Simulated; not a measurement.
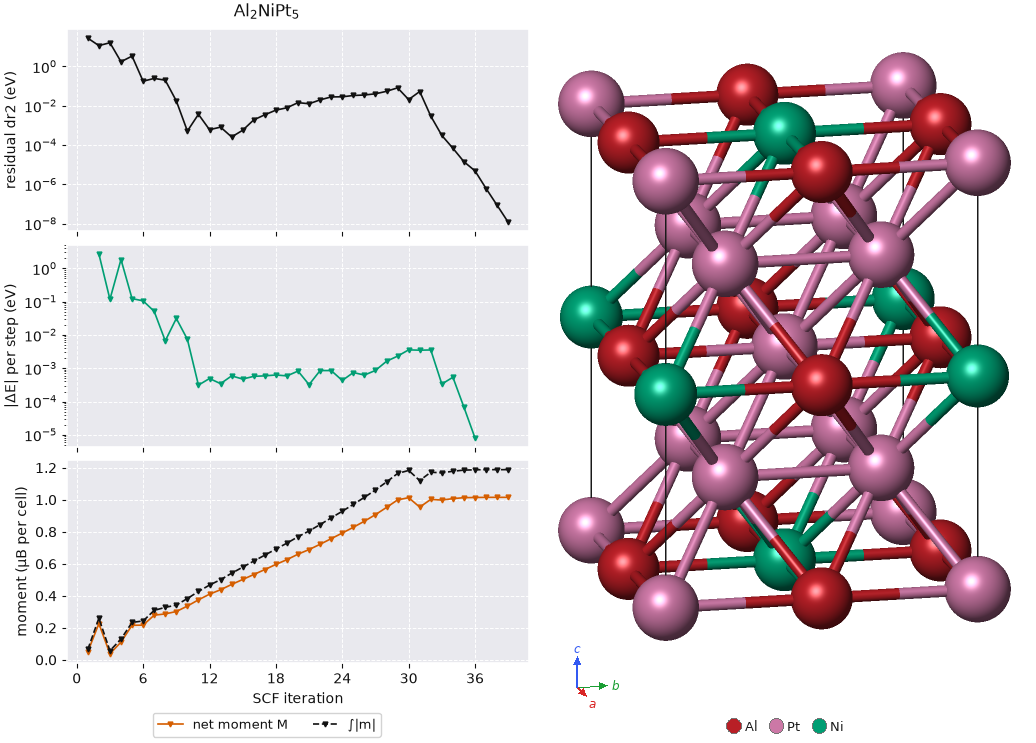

Beside the plot: the structure in its conventional cell.

The plot shows the SCF iterations of a calculation: density residual dr2, step-to-step change of the Harris–Foulkes energy, magnetic moments. Energy differences below 3 × 10⁻⁶ eV aren't drawn. dr2 is the charge part; the magnetisation has a residual of its own.

Al2NiPt5 (8 atoms in the cell), run with an electronic-structure code.

```
crystal:
  lattice:
    - [-3.7978383012, 3.912302171, 0.0]
    - [0.0, 3.912302171, -3.912302171]
    - [-3.7978383012, 0.0, -3.912302171]
  atoms:
    - { symbol: Al, position: [0.0, 0.0, 0.0] }
    - { symbol: Al, position: [0.5, 0.5, 0.5] }
    - { symbol: Pt, position: [0.5, 0.0, 0.5] }
    - { symbol: Ni, position: [0.0, 0.5, 0.0], spin: 0.3 }
    - { symbol: Pt, position: [0.0, 0.5, 0.5] }
    - { symbol: Pt, position: [0.5, 0.0, 0.0] }
    - { symbol: Pt, position: [0.0, 0.0, 0.5] }
    - { symbol: Pt, position: [0.5, 0.5, 0.0] }
basis:
  ecutwfc: 420
kpoints:
  mp_grid: { grid: [8, 8, 8] }
hamiltonian:
  xc: pbe
  pseudopotentials: { kind: paw, source: jth }
scf:
  occupations: { method: tetrahedron_uncorrected }
output:
  forces: true
  eigenvalues: true
  stress: true
magnetization:
  spin_polarized: true
```

Command:
```bash
dft run input.yaml --threads 1 --pin off --max-ram 2560MiB --backend cpu --events-out ev --progress --plain --runs-dir out
```

Question: Did the calculation converge?

Answer: The run converged; it took 39 iterations. The residual falls unevenly and jumps up by a factor of two or more 4 times on the way down. The program keeps the magnetisation out of the quasi-Newton mixer until iteration 30 and then restarts the mixer with it. The program put off closing at iteration 38, as the moment had not settled.

Question: What is the residual at the start and at the end?

Answer: It starts near 30 and ends near 10⁻⁸ eV.

Question: What happens to the magnetisation?

Answer: The net moment goes from 0.1 to 1.0 μB per cell. ∫|m| ends at 1.2 μB.

Question: Is anything amiss with this input?

Answer: The cutoff lies under the one recommended for these potentials, so the energies aren't converged.

The run behind this (8 atoms in its input) needed 2 min (wall time) on one thread of Arm Neoverse V1, with a peak memory of 0.67 GiB. The host was shared, so the time is rough. The program was a development build.
